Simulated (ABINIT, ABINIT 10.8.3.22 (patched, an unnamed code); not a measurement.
## BeTe (F-43m): one start, several treatments of the self-energy

Aim: compare treatments of exchange, screening and correlation for the gap of BeTe (F-43m).

Main program and level: ABINIT 10.8.3.22 (patched build); LDA and many-body steps on it, plane waves.

The database entry behind the starting cell differs from later determinations by our own check (an axis about 1.5 % short against later determinations), so it need not match the best structure at ambient conditions.

## Step 1: Starting point

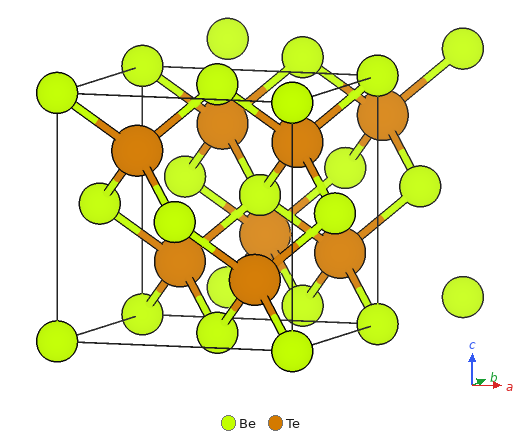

Start, viewed slightly off an axis; beryllium green, tellurium orange. 1×2×1 cells are drawn. This picture shows the conventional cell, with its axes. Bonds to atoms that aren't drawn are left out. Some periodic images of atoms are drawn too.

The cell and positions come from the Crystallography Open Database and are kept as given unless a step says otherwise. Spin-orbit coupling is left out unless a step names it.

## Step 2: Empty states on the mesh, 4×4×4 mesh, 85 bands

This step: ABINIT 10.8.3.22 (patched build); DFT, LDA, plane waves, norm-conserving pseudopotentials.

The sums over transitions need many empty states on a uniform mesh; this step solves for them.

Input file run.abi:

```
acell 3*1.0 Angstrom
rprim 
  0.000000000000 2.770000000000 2.770000000000
  2.770000000000 0.000000000000 2.770000000000
  2.770000000000 2.770000000000 -0.000000000000
ntypat 2
znucl 4 52
natom 2
typat 1 2
xred 
  0.000000000000 0.000000000000 0.000000000000
  0.250000000000 0.250000000000 0.250000000000
pp_dirpath "pseudos"
pseudos "Be.upf, Te.upf"
ecut 38
ngkpt 4 4 4
nshiftk 1
shiftk 0 0 0
kptopt 1
chksymbreak 0
iscf -2
irdden 1
istwfk *1
nband 85
nbdbuf 6
tolwfr 1e-09
nstep 60
prtvol 0
indata_prefix "in"
outdata_prefix "out"
tmpdata_prefix "tmp"
```

Command:

```
abinit run.abi > log
```

Numbers of over 12 decimals in the logs are rounded to 6 here.

What it wrote:

```text
.Version 10.8.3.22 of ABINIT. v10.8.2 released Aug 2026.

 Symmetries : space group F-4 3 m (#216); Bravais cF (face-center cubic)
[... echo of the input left out ...]
== DATASET  1 ==================================================================
-   mpi_nproc: 1, omp_nthreads: -1 (-1 if OMP is not activated)

--- !DatasetInfo
iteration_state: {dtset: 1, }
dimensions: {natom: 2, nkpt: 8, mband: 85, nsppol: 1, nspinor: 1, nspden: 1, mpw: 3250, }
cutoff_energies: {ecut:  38.0, pawecutdg:  -1.0, }
[...]
2.26744    2.58686    2.58686    2.58686    2.67384    2.67384    2.68820    2.68820
   2.68820    2.71728    2.82200    2.82200    2.82200    2.97222    3.00948    3.00948
   3.00948    3.05354    3.05354    3.06437    3.17384
 prteigrs : prtvol=0 or 1, do not print more k-points.

== END DATASET(S) ==============================================================
================================================================================

 -outvars: echo values of variables after computation  --------
            nband          85
             nkpt           8
          spgroup         216
 [... the other variables as echoed above ...]

 Calculation completed.
```

The job ended after 50 s (1 MPI rank of Arm Neoverse V2, shared host; peak memory 0.09 GiB).

This step gave:

* gap: 1.775 eV
* k of the valence top: 0, 0, 0
* k of the conduction bottom: 0.5, 0.5, 0
* least direct gap: 3.600 eV
* k points computed: 8
* lowest point of the top converged band, above the valence top: 70.0731 eV

On this mesh the gap is 1.775 eV.

The density comes from a self-consistent run that is not shown.

## Step 3: Screening, 4×4×4 mesh, 38 bands, screening to 114.3 eV

The RPA dielectric matrix is built and inverted for each q.

This step: RPA screening on LDA, plane waves, norm-conserving pseudopotentials.

Changes to run.abi since step 2:

```diff
@@ -20,10 +20,11 @@
 chksymbreak 0
-iscf -2
-irdden 1
 istwfk *1
-nband 85
-nbdbuf 6
-tolwfr 1e-09
-nstep 60
-prtvol 0
+occopt 1
+irdwfk 1
+optdriver 3
+nband 38
+ecuteps 4.2
+inclvkb 2
+awtr 1
+symchi 1
 indata_prefix "in"
```

Command:

```
abinit run.abi > log
```

What it wrote:

```text
.Version 10.8.3.22 of ABINIT. v10.8.2 released Aug 2026.

 Symmetries : space group F-4 3 m (#216); Bravais cF (face-center cubic)
[... echo of the input left out ...]
== DATASET  1 ==================================================================
-   mpi_nproc: 1, omp_nthreads: -1 (-1 if OMP is not activated)

--- !DatasetInfo
iteration_state: {dtset: 1, }
dimensions: {natom: 2, nkpt: 8, mband: 38, nsppol: 1, nspinor: 1, nspden: 1, mpw: 3250, }
cutoff_energies: {ecut:  38.0, pawecutdg:  -1.0, }
electrons: {nelect:   2.00000000E+01, charge:   0.00000000E+00, occopt:   1.00000000E+00, tsmear:   1.00000000E-02, }

 SCREENING: Calculation of the susceptibility and dielectric matrices

 Based on a program developped by R.W. Godby, V. Olevano, G. Onida, and L. Reining.
 Incorporated in ABINIT by V. Olevano, G.-M. Rignanese, and M. Torrent.
.Using double precision arithmetic ; gwpc =  8

[... cell and pseudopotentials left out ...]
--------------------------------------------------------------------------------

 ==== K-mesh for the wavefunctions ====
 Number of points in the irreducible wedge :     8
[... list of points left out ...]
 Together with 24 symmetry operations and time-reversal symmetry
 yields    64 points in the full Brillouin Zone.

 ==== Q-mesh for the screening function ====
 Number of points in the irreducible wedge :     8
[... list of points left out ...]
 Together with 24 symmetry operations and time-reversal symmetry
 yields    64 points in the full Brillouin Zone.

 setmesh: FFT mesh size selected  =    27x   27x   27
          total number of points  =        19683

 vcoul_init : cutoff-mode = AUXILIARY_FUNCTION
 q-points for optical limit:   1
     1)      0.000010    0.000020    0.000030

- screening: taking advantage of time-reversal symmetry
- Maximum band index for partially occupied states nbvw = 10
- Remaining bands to be divided among processors   nbcw = 28
- Number of bands treated by each node ~28

 Number of electrons calculated from density =   20.0000; Expected =   20.0000
 average of density, n =  0.069721
 r_s =    1.5072
 omega_plasma =   25.4705 [eV]

 calculating chi0 at frequencies [eV] :
  1    0.000000E+00    0.000000E+00
  2    0.000000E+00    2.547051E+01

--------------------------------------------------------------------------------
  q-point number  1        q = ( 0.000000, 0.000000, 0.000000) [r.l.u.]
--------------------------------------------------------------------------------
[... chi0 elements left out ...]
 For q-point:  0.000010 0.000020 0.000030
  dielectric constant =   9.2587
  dielectric constant without local fields =  10.5380

  Average fulfillment of the sum rule on Im[epsilon] for q-point    1 :     43.36  [%]
[... wings left out ...]
  q-point number  2        q = ( 0.250000, 0.000000, 0.000000) [r.l.u.]
--------------------------------------------------------------------------------
[... chi0 elements left out ...]
  Average fulfillment of the sum rule on Im[epsilon] for q-point    2 :     60.95  [%]

 [... 6 further q-points ...]
```

It took 14 s on 1 MPI rank; peak memory 0.19 GiB.

This step gave:

```
ε∞ with local fields, on this mesh, along the program's q direction : 9.259
the same without local fields                                       : 10.54
plasma frequency                                                    : 25.47 eV
plane waves in the screening matrix                                 : 113
```

Local fields lower ε∞ by 12 %. On a Γ-centred mesh this coarse the value itself is usually too large, while a short band sum pulls it down.

## Step 4: G0W0, Godby-Needs plasmon pole

The self-energy is evaluated for the states that the input lists, and the levels follow from it, in one-shot runs by the linearised quasiparticle equation.

This step: G0W0 on LDA, plane waves, norm-conserving pseudopotentials.

Changes to run.abi since step 3:

```diff
@@ -23,8 +23,17 @@
 irdwfk 1
-optdriver 3
+optdriver 4
 nband 38
+gwcalctyp 0
+ecutsigx 38
+symsigma 1
+nkptgw 2
+kptgw 
+  0.0000000000 0.0000000000 0.0000000000
+  0.5000000000 0.5000000000 0.0000000000
+bdgw 
+  8 13
+  9 12
 ecuteps 4.2
-inclvkb 2
-awtr 1
-symchi 1
+irdscr 1
+ppmodel 1
 indata_prefix "in"
```

Command:

```
abinit run.abi > log
```

What it wrote:

```text
.Version 10.8.3.22 of ABINIT. v10.8.2 released Aug 2026.

 Symmetries : space group F-4 3 m (#216); Bravais cF (face-center cubic)
[... echo of the input left out ...]
== DATASET  1 ==================================================================
-   mpi_nproc: 1, omp_nthreads: -1 (-1 if OMP is not activated)

--- !DatasetInfo
iteration_state: {dtset: 1, }
dimensions: {natom: 2, nkpt: 8, mband: 38, nsppol: 1, nspinor: 1, nspden: 1, mpw: 3250, }
cutoff_energies: {ecut:  38.0, pawecutdg:  -1.0, }
electrons: {nelect:   2.00000000E+01, charge:   0.00000000E+00, occopt:   1.00000000E+00, tsmear:   1.00000000E-02, }

 SIGMA: Calculation of the GW corrections

 Based on a program developped by R.W. Godby, V. Olevano, G. Onida, and L. Reining.
 Incorporated in ABINIT by V. Olevano, G.-M. Rignanese, and M. Torrent.
.Using double precision arithmetic ; gwpc =  8

[... cell and pseudopotentials left out ...]
--------------------------------------------------------------------------------

 ==== K-mesh for the wavefunctions ====
 Number of points in the irreducible wedge :     8
[... list of points left out ...]
 Together with 24 symmetry operations and time-reversal symmetry
 yields    64 points in the full Brillouin Zone.

 ==== Q-mesh for screening function ====
 Number of points in the irreducible wedge :     8
[... list of points left out ...]
 Together with 24 symmetry operations and time-reversal symmetry
 yields    64 points in the full Brillouin Zone.

 vcoul_init : cutoff-mode = AUXILIARY_FUNCTION
 q-points for optical limit:   1
     1)      0.000010    0.000020    0.000030
 setmesh: FFT mesh size selected  =    45x   45x   45
          total number of points  =        91125

 Number of electrons calculated from density =   20.0000; Expected =   20.0000
 average of density, n =  0.069721
 r_s =    1.5072
 omega_plasma =   25.4705 [eV]

 === KS Band Gaps ===
  >>>> For spin  1
   Minimum direct gap =   3.6005 [eV], located at k-point      :   0.0000  0.0000  0.0000
   Fundamental gap    =   1.7748 [eV], Top of valence bands at :   0.0000  0.0000  0.0000
                                       Bottom of conduction at :   0.5000  0.5000  0.0000
 SIGMA fundamental parameters:
 PLASMON POLE MODEL  1
 number of plane-waves for SigmaX                 3143
 number of plane-waves for SigmaC and W            113
 number of plane-waves for wavefunctions          3143
 number of bands                                    38
 number of independent spin polarizations            1
 number of spinorial components                      1
 number of k-points in IBZ                           8
 number of q-points in IBZ                           8
 number of symmetry operations                      24
 number of k-points in BZ                           64
 number of q-points in BZ                           64
 number of frequencies for dSigma/dE                 9
 frequency step for dSigma/dE [eV]                0.25
 number of omega for Sigma on real axis              0
 max omega for Sigma on real axis  [eV]           0.00
 zcut for avoiding poles [eV]                     0.10

 EPSILON^-1 parameters (SCR file):
 dimension of the eps^-1 matrix on file            113
 dimension of the eps^-1 matrix used               113
 number of plane-waves for wavefunctions          3143
 number of bands                                    38
 number of q-points in IBZ                           8
 number of frequencies                               2
 number of real frequencies                          1
 number of imag frequencies                          1

 matrix elements of self-energy operator (all in [eV])

 Perturbative Calculation

--- !SelfEnergy_ee
iteration_state: {dtset: 1, }
kpoint     : [   0.000,    0.000,    0.000, ]
spin       : 1
KS_gap     :    3.600
QP_gap     :    5.169
Delta_QP_KS:    1.569
data: !SigmaeeData |
     Band     E0 <VxcDFT>   SigX SigC(E0)      Z dSigC/dE  Sig(E)    E-E0       E
        8   4.477 -12.924 -15.485   1.835   0.808  -0.238 -13.510  -0.586   3.891
        9   4.477 -12.924 -15.485   1.835   0.808  -0.238 -13.510  -0.586   3.891
       10   4.477 -12.924 -15.485   1.835   0.808  -0.238 -13.510  -0.586   3.891
       11   8.077 -10.658  -5.759  -3.679   0.805  -0.242  -9.676   0.983   9.060
       12   8.077 -10.658  -5.759  -3.679   0.805  -0.242  -9.676   0.983   9.060
       13   8.077 -10.658  -5.759  -3.679   0.805  -0.242  -9.676   0.983   9.060

--- !SelfEnergy_ee
iteration_state: {dtset: 1, }
kpoint     : [   0.500,    0.500,    0.000, ]
spin       : 1
KS_gap     :    4.592
QP_gap     :    5.953
Delta_QP_KS:    1.362
data: !SigmaeeData |
     Band     E0 <VxcDFT>   SigX SigC(E0)      Z dSigC/dE  Sig(E)    E-E0       E
        9   1.660 -11.681 -14.969   2.426   0.791  -0.265 -12.363  -0.682   0.979
       10   1.660 -11.681 -14.969   2.426   0.791  -0.265 -12.363  -0.682   0.979
       11   6.252  -9.265  -4.980  -3.454   0.818  -0.222  -8.585   0.680   6.932
       12   7.107  -9.984  -5.491  -3.497   0.812  -0.231  -9.175   0.809   7.916

== END DATASET(S) ==============================================================
================================================================================

 -outvars: echo values of variables after computation  --------
           etotal      0.0000000000E+00
            nband          38
             nkpt           8
          spgroup         216
 [... the other variables as echoed above ...]

 Calculation completed.
```

Run time: 5.1 s. Hardware: 1 MPI rank; peak memory 0.24 GiB.

Numbers from this step:

- G0W0 gap on the points computed: 3.041 eV
- starting gap on the mesh: 1.775 eV
- k of the valence top: 0, 0, 0
- k of the conduction bottom: 0.5, 0.5, 0
- Z at the valence top: 0.808
- Z at the conduction bottom: 0.818
- least direct G0W0 gap on the computed points: 5.169 eV

The gap on the mesh goes from 1.77 eV to 3.04 eV, a correction of +1.27 eV.

## Step 5: G0W0, Hybertsen-Louie plasmon pole

Changes to run.abi since step 4:

```diff
@@ -37,3 +37,3 @@
 irdscr 1
-ppmodel 1
+ppmodel 2
 indata_prefix "in"
```

Command:

```
abinit run.abi > log
```

What it wrote:

```text
.Version 10.8.3.22 of ABINIT. v10.8.2 released Aug 2026.

 Symmetries : space group F-4 3 m (#216); Bravais cF (face-center cubic)
[... echo of the input left out ...]
== DATASET  1 ==================================================================
-   mpi_nproc: 1, omp_nthreads: -1 (-1 if OMP is not activated)

--- !DatasetInfo
iteration_state: {dtset: 1, }
dimensions: {natom: 2, nkpt: 8, mband: 38, nsppol: 1, nspinor: 1, nspden: 1, mpw: 3250, }
cutoff_energies: {ecut:  38.0, pawecutdg:  -1.0, }
electrons: {nelect:   2.00000000E+01, charge:   0.00000000E+00, occopt:   1.00000000E+00, tsmear:   1.00000000E-02, }

 SIGMA: Calculation of the GW corrections

 Based on a program developped by R.W. Godby, V. Olevano, G. Onida, and L. Reining.
 Incorporated in ABINIT by V. Olevano, G.-M. Rignanese, and M. Torrent.
.Using double precision arithmetic ; gwpc =  8

[... cell and pseudopotentials left out ...]
--------------------------------------------------------------------------------

 ==== K-mesh for the wavefunctions ====
 Number of points in the irreducible wedge :     8
[... list of points left out ...]
 Together with 24 symmetry operations and time-reversal symmetry
 yields    64 points in the full Brillouin Zone.

 ==== Q-mesh for screening function ====
 Number of points in the irreducible wedge :     8
[... list of points left out ...]
 Together with 24 symmetry operations and time-reversal symmetry
 yields    64 points in the full Brillouin Zone.

 vcoul_init : cutoff-mode = AUXILIARY_FUNCTION
 q-points for optical limit:   1
     1)      0.000010    0.000020    0.000030
 setmesh: FFT mesh size selected  =    45x   45x   45
          total number of points  =        91125

 Number of electrons calculated from density =   20.0000; Expected =   20.0000
[...]
number of omega for Sigma on real axis              0
 max omega for Sigma on real axis  [eV]           0.00
 zcut for avoiding poles [eV]                     0.10

 EPSILON^-1 parameters (SCR file):
 dimension of the eps^-1 matrix on file            113
 dimension of the eps^-1 matrix used               113
 number of plane-waves for wavefunctions          3143
 number of bands                                    38
 number of q-points in IBZ                           8
 number of frequencies                               2
 number of real frequencies                          1
 number of imag frequencies                          1

 matrix elements of self-energy operator (all in [eV])

 Perturbative Calculation

--- !SelfEnergy_ee
iteration_state: {dtset: 1, }
kpoint     : [   0.000,    0.000,    0.000, ]
spin       : 1
KS_gap     :    3.600
QP_gap     :    5.179
Delta_QP_KS:    1.578
data: !SigmaeeData |
     Band     E0 <VxcDFT>   SigX SigC(E0)      Z dSigC/dE  Sig(E)    E-E0       E
        8   4.477 -12.924 -15.485   1.712   0.859  -0.165 -13.653  -0.729   3.748
        9   4.477 -12.924 -15.485   1.712   0.859  -0.165 -13.653  -0.729   3.748
       10   4.477 -12.924 -15.485   1.712   0.859  -0.165 -13.653  -0.729   3.748
[...]
--- !SelfEnergy_ee
iteration_state: {dtset: 1, }
kpoint     : [   0.500,    0.500,    0.000, ]
spin       : 1
KS_gap     :    4.592
QP_gap     :    6.023
Delta_QP_KS:    1.432
data: !SigmaeeData |
     Band     E0 <VxcDFT>   SigX SigC(E0)      Z dSigC/dE  Sig(E)    E-E0       E
[...]
11   6.252  -9.265  -4.980  -3.736   0.864  -0.158  -8.791   0.475   6.726
       12   7.107  -9.984  -5.491  -3.767   0.860  -0.162  -9.360   0.625   7.731

== END DATASET(S) ==============================================================
================================================================================

 -outvars: echo values of variables after computation  --------
           etotal      0.0000000000E+00
            nband          38
             nkpt           8
          spgroup         216
 [... the other variables as echoed above ...]

 Calculation completed.
```

It took 5.4 s on 1 MPI rank; peak memory 0.24 GiB.

Numbers from this step:

```
G0W0 gap on the points computed              : 2.978 eV
starting gap on the mesh                     : 1.775 eV
k of the valence top                         : 0, 0, 0
k of the conduction bottom                   : 0.5, 0.5, 0
Z at the valence top                         : 0.859
Z at the conduction bottom                   : 0.864
least direct G0W0 gap on the computed points : 5.179 eV
```

Against G0W0 in ABINIT (4×4×4 mesh, 38 bands, screening to 114.3 eV, Godby-Needs plasmon pole), the gap moves by −0.063 eV.

## Step 6: G0W0, Engel-Farid plasmon pole

Changes to run.abi since step 5:

```diff
@@ -37,3 +37,3 @@
 irdscr 1
-ppmodel 2
+ppmodel 4
 indata_prefix "in"
```

Command:

```
abinit run.abi > log
```

What it wrote:

```text
.Version 10.8.3.22 of ABINIT. v10.8.2 released Aug 2026.

 Symmetries : space group F-4 3 m (#216); Bravais cF (face-center cubic)
[... echo of the input left out ...]
== DATASET  1 ==================================================================
-   mpi_nproc: 1, omp_nthreads: -1 (-1 if OMP is not activated)

--- !DatasetInfo
iteration_state: {dtset: 1, }
dimensions: {natom: 2, nkpt: 8, mband: 38, nsppol: 1, nspinor: 1, nspden: 1, mpw: 3250, }
cutoff_energies: {ecut:  38.0, pawecutdg:  -1.0, }
[...]
Band     E0 <VxcDFT>   SigX SigC(E0)      Z dSigC/dE  Sig(E)    E-E0       E
[...]
11   6.252  -9.265  -4.980  -3.566   0.830  -0.205  -8.668   0.597   6.849
       12   7.107  -9.984  -5.491  -3.599   0.825  -0.213  -9.247   0.738   7.844

== END DATASET(S) ==============================================================
================================================================================

 -outvars: echo values of variables after computation  --------
           etotal      0.0000000000E+00
            nband          38
             nkpt           8
          spgroup         216
 [... the other variables as echoed above ...]

 Calculation completed.
```

The job ended after 3.8 s (1 MPI rank; peak memory 0.24 GiB).

Numbers from this step:

```
G0W0 gap on the points computed              : 3.051 eV
starting gap on the mesh                     : 1.775 eV
k of the valence top                         : 0, 0, 0
k of the conduction bottom                   : 0.5, 0.5, 0
least direct G0W0 gap on the computed points : 5.212 eV
```

Against G0W0 in ABINIT (4×4×4 mesh, 38 bands, screening to 114.3 eV, Godby-Needs plasmon pole), the gap moves by +0.010 eV.

(Continued in part 2 of 2.)

[Paths, hosts, dates, memory and timing lines, banners, echoed tables and standing remarks are left out of the program output.]

[Logs are printed without paths, hosts, clocks, repeated set-up lines and the standing remarks that a program may print on its own settings, such as how far it seeks lower states.]

[Runs of the session that timed out or met a known fault of the program may be left out.]

[Hosts, paths, dates, database ids (printed as entryN), source tags and the programs' standing remarks are cut or masked in the printed files.]

[G0W0 gaps are taken among the corrected bands and points alone; a level outside them can change the order at an edge.]

[Where the unnamed code stands beside ABINIT at settings called matched, ABINIT's density can come from a denser mesh and the files from another edition; pairs whose starting gaps differed by over 0.03 eV were left out, so agreement reads better than it is.]
